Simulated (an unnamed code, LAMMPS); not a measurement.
# Liquid (K,Li)2CO3 at 900 K (180 atoms): from LDA to hybrid functionals

What does exact exchange change in liquid (K,Li)2CO3 at 900 K (180 atoms)?

Calculated with the unnamed code; Kohn-Sham DFT, PBE, PAW (set soft_2), plane waves.

## (1) The structure

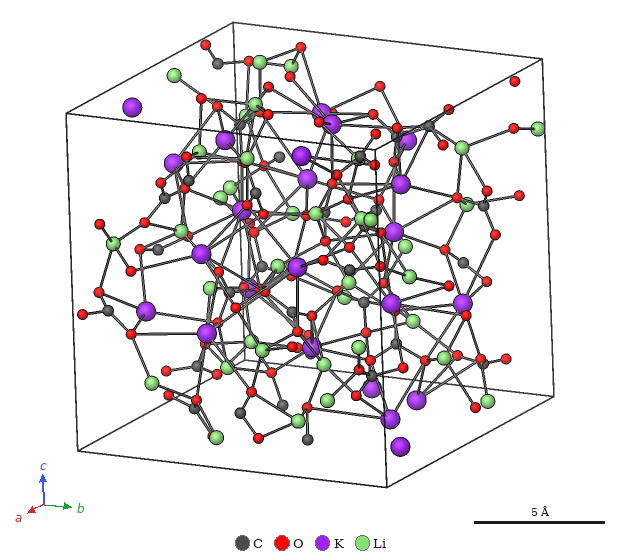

Start, viewed slightly off an axis; carbon dark grey, oxygen red, potassium purple, lithium green. Bonds to atoms that aren't drawn are left out. Some periodic images of atoms are drawn too.

The cell holds 180 atoms: 30 C, 90 O, 23 K and 37 Li. Its edges and angles: a = 13.627 Å, b = 13.627 Å, c = 13.627 Å, α = 90.0°, β = 90.0°, γ = 90.0°. 23 K+, 37 Li+, 30 CO3 2- placed at random, at 1.94 g/cm³; overlaps pushed apart, then 10 ps at 1300 K with harmonic planar carbonate ions with charges +1 on C and -1 on O; Joung-Cheatham ions (J. Phys. Chem. B 112, 9020 (2008)); charges of ions scaled by 0.8. Snapshot after 20 ps at 900 K and fixed volume. The starting density is a measured one.

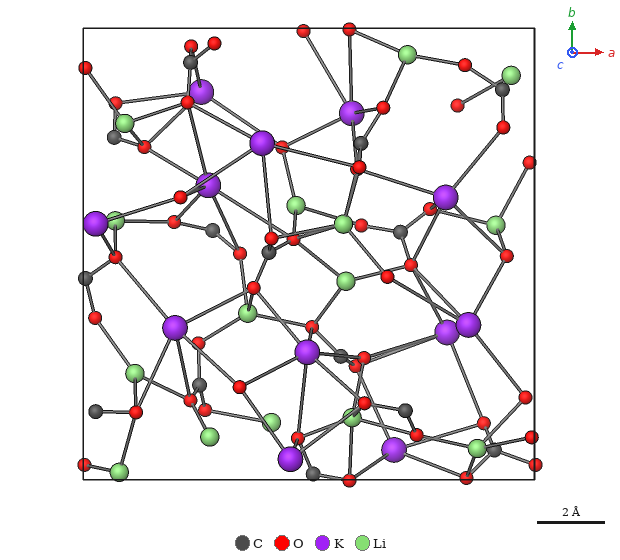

A slice 6 Å thick through the middle of the cell.

Limits known from the start: The starting topology of bonds comes from the classical model, and needn't be the one that DFT or experiment would give. The Brillouin zone is sampled at Γ only, in a cell whose shortest periodic width is 14 Å.

## (2) How the cell was made

A classical potential makes the cell.

This step: classical MD, harmonic planar carbonate ions with charges +1 on C and -1 on O; Joung-Cheatham ions (J. Phys. Chem. B 112, 9020 (2008)); charges of ions scaled by 0.8 (LAMMPS 22 Jul 2025 - Update 4).

Input file in.lmp:

```
# liquid (K,Li)2CO3
units real
atom_style full
boundary p p p
bond_style harmonic
angle_style harmonic
dihedral_style opls
improper_style harmonic
special_bonds lj 0 0 0.5 coul 0 0 0.75
read_data data.lmp
neigh_modify delay 0 every 1 check yes one 4000
comm_modify cutoff 12.0
timestep 0.5
thermo_style custom step time temp pe press density
thermo_modify norm yes
# push overlapping molecules apart
pair_style soft 2.6
pair_coeff * * 0.0
variable a equal ramp(1,60)
fix ad all adapt 1 pair soft a * * v_a
velocity all create 1300 60840 mom yes dist gaussian
fix lim all nve/limit 0.03
fix lan all langevin 1300 1300 50 60841 zero yes
thermo 1000
run 3000 post no
unfix ad
pair_style lj/cut/coul/long 9.0
pair_modify mix arithmetic tail yes
pair_coeff 1 1 0.0860 3.4000   # C
pair_coeff 2 2 0.1553 3.1660   # O
pair_coeff 3 3 0.4297 2.8384   # K
pair_coeff 4 4 0.3367 1.4094   # Li
kspace_style pppm 1.0e-4
thermo 100
# [... 16 lines left out ...]
compute msd all msd com yes
thermo 5000
fix md all nvt temp 900 900 100
run 20000 post no
print "== T900: mean square displacement over the hold $(c_msd[4]:%.2f) A^2"
unfix md
uncompute msd
write_dump all custom T900.dump id type xs ys zs modify sort id
```

Run with:

```bash
$ lmp -in in.lmp -log none -nocite
```

Numbers of over 12 decimals in the logs are rounded to 6 here.

Output:

```text
LAMMPS (22 Jul 2025 - Update 4)
Reading data file ...
  orthogonal box = (0 0 0) to (13.62692 13.62692 13.62692)
  180 atoms
  orthogonal box = (0 0 0) to (13.62692 13.62692 13.62692)
  90 bonds
  90 angles
  30 impropers
   Step          Time           Temp          PotEng         Press         Density
         0   0              1300           0.085646449    14170.61       1.9399996
      1000   500            1440.1749      2.5786779      46856.363      1.9399996
      2000   1000           1286.9652      2.9286453      59801.046      1.9399996
      3000   1500           1346.5072      2.9414433      65261.582      1.9399996
[... 29 lines left out ...]
   Step          Time           Temp          PotEng         Press         Density
[... 4 lines left out ...]
   Step          Time           Temp          PotEng         Press         Density
[... 2 lines left out ...]
     25000   24000          859.51894     -55.922147     -2576.6392      1.9399996
     30000   29000          872.38199     -56.002611      624.32462      1.9399996
     35000   34000          854.02091     -56.179799     -5601.9464      1.9399996
     37000   36000          940.05918     -55.882812     -5581.0152      1.9399996
== T900: mean square displacement over the hold 13.11 A^2
```

The input also reads data.lmp (atoms, bonds and types; not printed here).

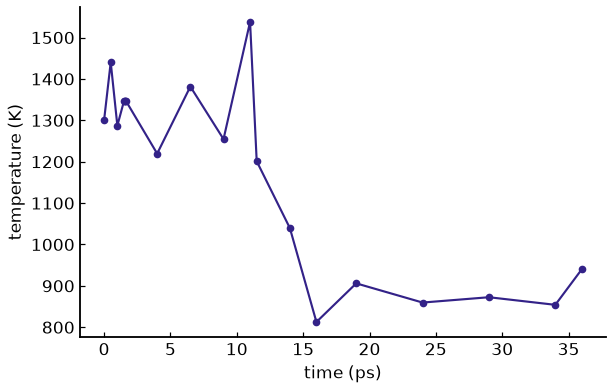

Temperature against time.

## (3) Plane-wave single point

This run is the reference for what follows, at a cutoff of 420 eV.

Input file input.yaml:

```yaml
crystal:
  lattice:
    - [13.62692, 0.0, 0.0]
    - [0.0, 13.62692, 0.0]
    - [0.0, 0.0, 13.62692]
  atoms:
    - { symbol: C, position: [0.10428, 0.00336, 0.90587] }
    - { symbol: O, position: [0.12764, 0.97007, 0.82532] }
    - { symbol: O, position: [0.03351, 0.06578, 0.90122] }
    - { symbol: O, position: [0.16305, 0.99837, 0.97718] }
    - { symbol: C, position: [0.43819, 0.08729, 0.10914] }
    - { symbol: O, position: [0.46764, 0.00249, 0.09361] }
    - { symbol: O, position: [0.46212, 0.12918, 0.18578] }
    - { symbol: O, position: [0.36319, 0.10916, 0.06728] }
    - { symbol: C, position: [0.1095, 0.8343, 0.10865] }
    - { symbol: O, position: [0.03062, 0.86576, 0.10516] }
    - { symbol: O, position: [0.09309, 0.7428, 0.11877] }
    - { symbol: O, position: [0.19003, 0.87143, 0.1481] }
    - { symbol: C, position: [0.91113, 0.06548, 0.39872] }
    - { symbol: O, position: [0.8877, 0.12479, 0.3292] }
    - { symbol: O, position: [0.84902, 0.0036, 0.42949] }
    - { symbol: O, position: [0.00231, 0.03246, 0.40841] }
    - { symbol: C, position: [0.50936, 0.01229, 0.46487] }
    - { symbol: O, position: [0.47549, 0.09157, 0.50443] }
    - { symbol: O, position: [0.48804, 0.9941, 0.37092] }
    - { symbol: O, position: [0.5898, 0.99779, 0.48652] }
    - { symbol: C, position: [0.92886, 0.86423, 0.61047] }
    - { symbol: O, position: [0.84589, 0.9185, 0.60419] }
    - { symbol: O, position: [0.00433, 0.91236, 0.58674] }
    - { symbol: O, position: [0.93081, 0.78051, 0.63095] }
    - { symbol: C, position: [0.00461, 0.44576, 0.49256] }
    - { symbol: O, position: [0.07133, 0.49285, 0.54668] }
    - { symbol: O, position: [0.93847, 0.4954, 0.46153] }
    - { symbol: O, position: [0.02617, 0.35837, 0.45496] }
    - { symbol: C, position: [0.4114, 0.50346, 0.60237] }
    - { symbol: O, position: [0.46596, 0.53298, 0.53557] }
    - { symbol: O, position: [0.37758, 0.42487, 0.57576] }
    - { symbol: O, position: [0.41693, 0.5343, 0.69219] }
    [... 142 atom lines left out ...]
    - { symbol: Li, position: [0.1177, 0.09707, 0.76471] }
    - { symbol: Li, position: [0.24409, 0.86435, 0.78736] }
    - { symbol: Li, position: [0.79752, 0.8363, 0.72421] }
    - { symbol: Li, position: [0.13307, 0.62448, 0.2181] }
    - { symbol: Li, position: [0.59571, 0.13712, 0.55677] }
    - { symbol: Li, position: [0.39983, 0.02367, 0.9528] }
kpoints:
  mp_grid: { grid: [1, 1, 1] }
hamiltonian:
  xc: pbe
scf:
  occupations: { method: fixed }
output:
  forces: true
  stress: true
  populations: true
  dos:
    method: { smearing: { sigma: 0.08 } }
    de: 0.1
    projected: { site_lists: { C: [C], K: [K], Li: [Li], O: [O] } }
  eigenvalues: true
  write_density: true
  write_potential: true
  volumetric_format: npy
```

Run with:

```bash
$ dft run input.yaml --threads 6 --pin off --max-ram 102400MiB --backend cuda --events-out ev --progress --plain --runs-dir out
```

Output:

```text
Engine: dft, x86_64-unknown-linux-gnu
Pseudopotentials: kind: paw
Pseudopotential: C, paw, valence charge 4, recommended cutoff 420 eV (normal), C.paw
Pseudopotential: O, paw, valence charge 6, recommended cutoff 420 eV (normal), O.paw
Pseudopotential: K, paw, valence charge 9, recommended cutoff 420 eV (normal), K.paw
Pseudopotential: Li, paw, valence charge 3, recommended cutoff 420 eV (normal), Li.paw
[... 5 lines on functional and potentials left out ...]
device memory: the entry about to start is reckoned to put 6.8 GiB on a device that reports 62.3 GiB free
GPU FFT provider: cuFFT
GPU libraries: cuBLAS 13.8.2, cuFFT 12.4.0, cuSOLVER 12.3.4
Crystal: 180 atoms, lattice volume = 2530.423 Å³
Basis set: ecut = 420 eV, 49509 PW (Γ), exchange–correlation on 192×192×192 points (8 copies of the dense FFT grid, shifted against one another)
Bands: 669, of which v1, the nominal top of the filled ones, is band 489 counted from 1 (488 counted from 0)
Symmetry: 1 space group operations
Space group: P1 (ITA 1), of the structure as read, at distance tolerance 1.4e-4 Å
k-points: 1
[... 9 lines on functional and potentials left out ...]
Initial density: superposition of atomic densities (neutral atoms: chi_scale 0, normalization atom), corrected by the library's trained network
Initial wavefunctions: pseudopotential atomic-orbital guess
GPU buffer pool allocated for 884736 grid points (all kernels)
GPU transforms: local potential and band sums: pruned to the plane-wave sphere, on 90×90×90
Functional: x = pbe(κ = 0.804, μ = 0.219515), c = pbe(β = 0.066725)
SCF iter   1: F=—  HF=-101603.309224 eV  |F-HF|=—  |Δ(HF+E_count)|=         —  Δρ=2.76e-3  dr2=2.73e-1  ethr=1.77e-3  ⟨swp⟩=5.0  Hψ=2335  notcnv=0  defer=178
preconditioner: auto → Resta (q_TF=auto, 2.329 Å⁻¹)  ε∞=2.9  [insulator: Δε(μ)=2.418 eV  Ē_g=15.521 eV  n_scr=514 (ndim 8)  ℏωp=21.5 eV  f_vac=0.180  ε∞_Penn≈2.9]
SCF iter   2: F=—  HF=-101603.285432 eV  |F-HF|=—  |Δ(HF+E_count)|=   2.38e-2  Δρ=1.42e-3  dr2=6.49e-2  ethr=2.79e-5  ⟨swp⟩=2.0  Hψ=1042  notcnv=0  defer=178
SCF iter   3: F=—  HF=-101603.302798 eV  |F-HF|=—  |Δ(HF+E_count)|=   1.74e-2  Δρ=6.97e-4  dr2=2.21e-2  ethr=6.64e-6  ⟨swp⟩=3.0  Hψ=900  notcnv=0  defer=178
SCF iter   4: F=—  HF=-101603.303325 eV  |F-HF|=—  |Δ(HF+E_count)|=   5.27e-4  Δρ=2.78e-4  dr2=2.78e-3  ethr=2.26e-6  ⟨swp⟩=3.0  Hψ=900  notcnv=0  defer=178
SCF iter   5: F=—  HF=-101603.303749 eV  |F-HF|=—  |Δ(HF+E_count)|=   4.24e-4  Δρ=1.51e-4  dr2=5.30e-4  ethr=2.84e-7  ⟨swp⟩=2.0  Hψ=920  notcnv=0  defer=178
SCF iter   6: F=—  HF=-101603.303914 eV  |F-HF|=—  |Δ(HF+E_count)|=   1.65e-4  Δρ=5.66e-5  dr2=7.24e-5  ethr=5.42e-8  ⟨swp⟩=2.0  Hψ=924  notcnv=0  defer=178
SCF iter   7: F=—  HF=-101603.308153 eV  |F-HF|=—  |Δ(HF+E_count)|=   4.24e-3  Δρ=2.35e-5  dr2=1.29e-5  ethr=7.40e-9  ⟨swp⟩=2.0  Hψ=1158  notcnv=0  defer=177
SCF iter   8: F=—  HF=-101603.308155 eV  |F-HF|=—  |Δ(HF+E_count)|=   1.56e-6  Δρ=9.32e-6  dr2=2.10e-6  ethr=1.31e-9  ⟨swp⟩=3.0  Hψ=1064  notcnv=0  defer=177
SCF iter   9: F=—  HF=-101603.308156 eV  |F-HF|=—  |Δ(HF+E_count)|=   9.72e-7  Δρ=3.25e-6  dr2=2.71e-7  ethr=2.14e-10  ⟨swp⟩=3.0  Hψ=1047  notcnv=0  defer=178
SCF iter  10: F=-101603.308156 eV  HF=-101603.308156 eV  |F-HF|=2.41e-8  |Δ(HF+E_count)|=   1.31e-7  Δρ=1.79e-6  dr2=7.27e-8  ethr=1.02e-11  ⟨swp⟩=21.0  Hψ=6432  notcnv=0
SCF 1 converged in 10 iterations: F = -101603.308156 eV  dr2 = 7.27e-8
  greatest PAW one-centre occupation: 1.000 electrons in one spin orbital (limit 2), on the Li atom at site 148 (counted from 0), in its partial waves of l = 0
SCF converged after 10 iterations
Free energy (F): -101603.308156 eV
Harris-Foulkes:  -101603.308156 eV  (|F-HF|=2.41e-8)
Internal energy: -101603.308156 eV  (E = F + TS)
E sigma→0 (E₀):  -101603.308156 eV
Fermi energy:    3.451202 eV
--- Per-component energies (eV) ---
  E_band       = -9439.831071
  E_kinetic    = 25346.384984
  E_local      = -73110.395168  (includes V_loc(G=0)·N_el)
  E_nonlocal   = 4244.777750
  E_hartree    = 26637.950887
  E_xc         = -11607.779709
  E_vxc        = -14583.846713  (∫ρ·V_xc dr)
  E_paw        = -36017.249307  (= ΣΔE_a)
  E_vpaw       = -4612.867670  (= ΣTr[D̂ρ^β])
  E_aug_tail   = 0.225342  (compensation charges beyond the density's cutoff)
  E_ewald      = -37097.222936
  E_smearing   = -0.000000  (= −TS)
  E_closure    = 0.000000  (closes the sum)
  Σ components = -101603.308156   (vs F -101603.308156, Δ=0.00e0)
--- Forces (eV/Å), atoms counted from 1 ---
  atom   1  C      2.75372741     2.85302453     3.45751285
  atom   2  O      1.04813961    -3.86127005    -4.99385058
  atom   3  O     -2.66310965     1.33556739     0.58754402
  atom   4  O     -0.21591863    -0.43907282     1.62881303
  atom   5  C      0.03628584    -3.59569177     2.42876699
  atom   6  O      3.11604255    -4.14718856    -1.44869603
  atom   7  O      2.28164452     3.63225707     4.03400724
  atom   8  O     -5.98175839     3.39150849    -4.16352361
  atom   9  C      6.96446643    -3.58480068     5.65841095
  atom  10  O    -10.23013727    10.27330975    -1.97732013
  atom  11  O      3.60870474    -7.40117946    -0.28230998
  atom  12  O      0.15184415     0.75318076    -2.12660884
  atom  13  C      1.53630511    -3.20678983    -2.59782041
  atom  14  O      0.23136413     2.26025812    -0.71575135
[...]
atom 179  Li     1.24542608    -0.38491552    -0.31259551
  atom 180  Li     0.03416879     0.18105387    -0.67656930
  max |Σ_I F_I| component: 8.12e-5 eV/Å
--- Stress (GPa, compression-positive) ---
        6.023093      -0.597182      -0.386936
       -0.597183       5.574873       0.379420
       -0.386936       0.379420       5.743243
  P = ⅓ Tr σ = 5.7804 GPa (57.804 kbar)
--- Band table (eV) ---
  k-point 0: bands = ["-43.1135", "-42.9500", "-42.9294", "-42.7949", [... 653 levels ...], "11.7285", "11.7455", "11.7742", "11.7991", "11.8373", "11.8610", "11.8888", "11.9159", "11.9258", "11.9350", "12.0035", "12.0304"]
--- Löwdin populations: 180 sites ---
  site symbol       q [e]
     0      C      3.3464
     1      O      6.6546
     2      O      6.7163
[...]
179     Li      2.2436
  spilling = 0.009341 (of n_electrons = 978.000000)
```

Wall time 5.3 s (1 × NVIDIA H100 80GB HBM3 with 6 threads of AMD EPYC 7R13 (Zen 3), shared host); peak memory 1.4 GiB; 9.6 s of CPU time.

That memory is the host's; the program planned up to 6.8 GiB on the GPU.

Read from the output:

- free energy: -101603.3082 eV
- free energy per atom: -564.4628 eV/atom
- SCF cycles: 10
- pressure: 5.78 GPa
- r.m.s. force component: 2.401 eV/Å
- longest force: 14.63 eV/Å
- Fermi energy: 3.451 eV
- gap (highest filled to lowest empty level): 2.097 eV
- spilling of the projection: 0.009341

The r.m.s. force component of 2.4 eV/Å and the pressure of 5.8 GPa set the scale for the differences below.

[end of part 1 of 4]

[Logs are printed without paths, hosts, clocks, repeated set-up lines and the standing remarks that a program may print on its own settings, such as how far it seeks lower states.]

[Hosts, paths, dates, database ids (printed as entryN), source tags and the programs' standing remarks are cut or masked in the printed files.]
